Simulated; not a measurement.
# YSn₃: what Al Kα photoemission sees of the valence band

YSn₃ in the cubic space group Pm3̄m, with a = 4.666 Å. Computed with r²SCAN (a plane-wave cutoff of 500 eV and 8 × 8 × 8 k-points); the density of states was taken on 10 × 10 × 10 k-points. Each shell's density of states is weighted with its atomic cross section and its angular factor (unpolarised light, analyser at 90°) and broadened (Gaussian of 0.6 eV, Lorentzian of 0.2 eV growing by 0.08 eV per eV of depth).

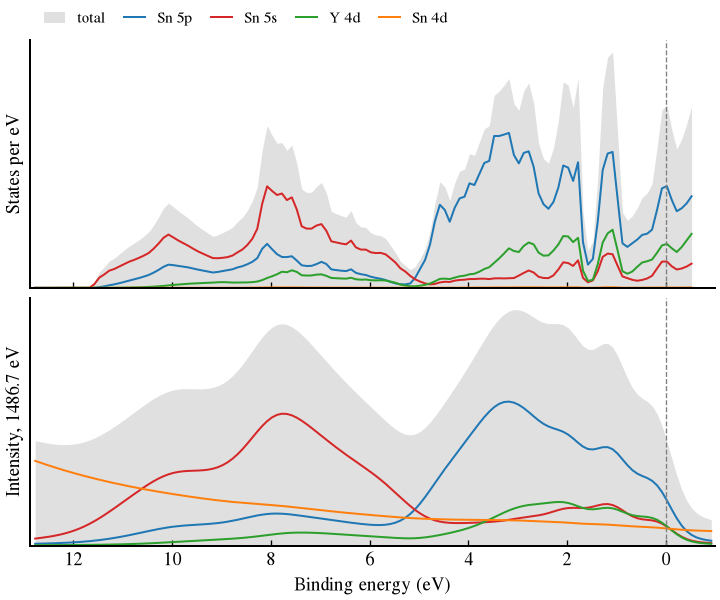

Of the filled states in the plot 30 % are Sn 5s, but they give 43 % of the intensity that these states yield at 1486.7 eV, since their cross section per electron is the larger one. In the plot the spectrum peaks at 1.2 eV (Sn 5p, 49 %), 3.1 eV (Sn 5p, 61 %) and 7.8 eV (Sn 5s, 60 %). Another strong line lies outside the plot: Sn 4d at 22.3 eV. Measured levels of such inner shells lie deeper. Spin–orbit coupling, left out here, splits the Sn 4d line. With the lifetime broadening chosen here, its tail reaches into the plot and counts in the shares.

The levels are Kohn–Sham ones, so measured peaks can lie elsewhere, and satellites and background are missing. The run has no spin–orbit coupling, which matters for Sn.

Cost of the run (SCF, states at listed k-points, bands and DOS, r2SCAN, YSn3, 4 atoms, k-mesh 8×8×8, cutoff 500 eV, dense mesh 10×10×10): 9 s of wall time on 4 threads of Intel Xeon Platinum 8488C (Sapphire Rapids), shared host.
